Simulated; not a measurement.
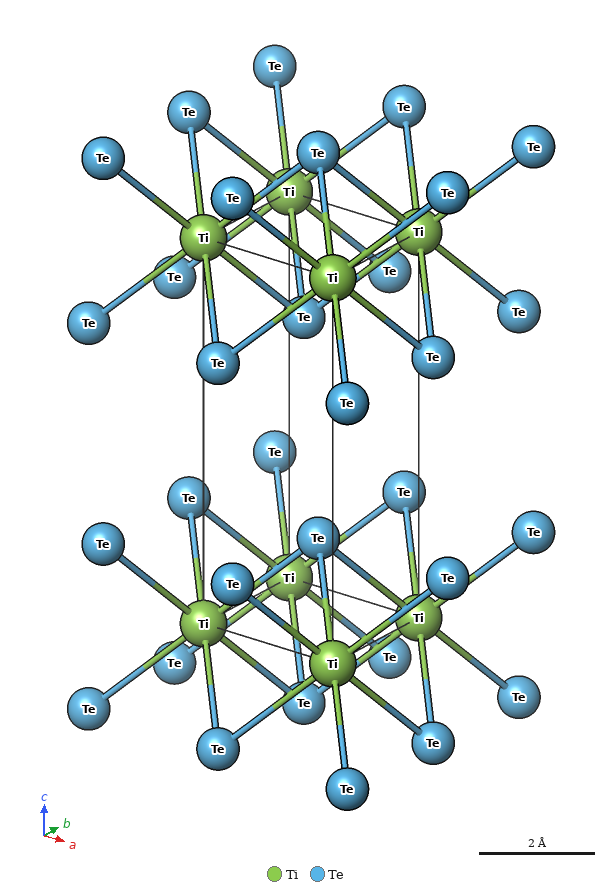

Ball-and-stick representation of a periodic structure, projected slightly off an axis. One conventional unit cell is framed, with atoms on its boundary repeated. Neighbours across the faces are drawn wherever a bond reaches them. Cell: a = 3.77 Å, b = 3.77 Å, c = 6.90 Å, α = 90.00°, β = 90.00°, γ = 120.00°.

The structure was taken from a structure as deposited in the Crystallography Open Database. Earlier steps of the study may have refined or changed the cell and positions. It went into a calculation with the program.

**Caption:**

The formula is TiTe2. Its lattice is primitive hexagonal, its space group P-3m1 (No. 164). Type of structure: cadmium iodide (CdI₂, 1T) type. In the cell are 1 Ti, 2 Te, which makes 1 formula unit. About every Ti there are six Te in a distorted octahedral arrangement at about 2.8 Å. Te is linked to three Ti in a trigonal pyramidal arrangement at about 2.8 Å. The bonds build TiTe2 layers parallel to (001).

Theory: DFT LDA, scalar-relativistic, plane waves, PAW. Numerical settings: a kinetic-energy cutoff of 420 eV, a 12×12×8 grid in reciprocal space, Gaussian smearing of 0.1 eV, no spin polarisation.

**Does it come out as a metal, or with a gap?**

A metal: bands cross the Fermi level.

**Predict the Bader charges.**

Ti +1.28 e; Te -0.64 e.

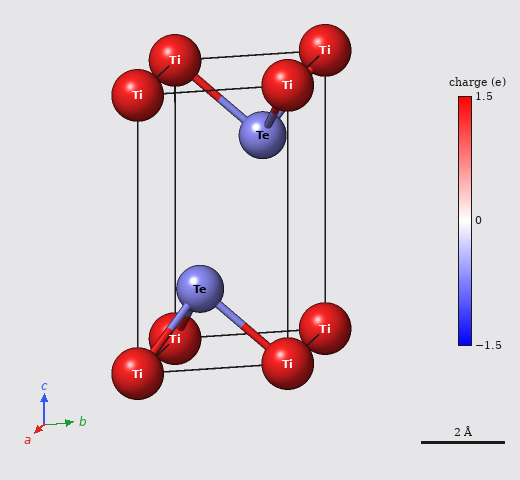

The atoms coloured by those charges. The run's cell of 3 atoms is drawn.

**Are forces and stress small enough to call this relaxed?**

No. The largest force is 0.37 eV/Å, on Te. The pressure is -4.7 GPa, so the cell would contract.

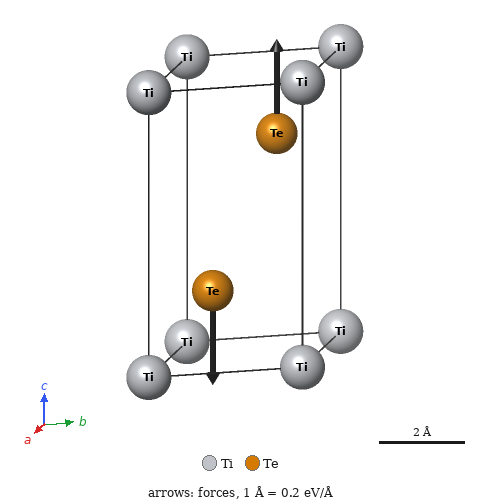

The forces as arrows. The run's cell of 3 atoms is drawn.

Cost: the LDA single point behind this (3 atoms in its input) needed 46 s of wall time on one thread of Intel Xeon 6975P-C (Granite Rapids), with a peak memory of 0.68 GiB. The command was `dft run input.yaml --threads 1 --pin off --max-ram 2560MiB --backend cpu --events-out ev --progress --plain --runs-dir out`. The host was shared with other jobs. The program was a development build.
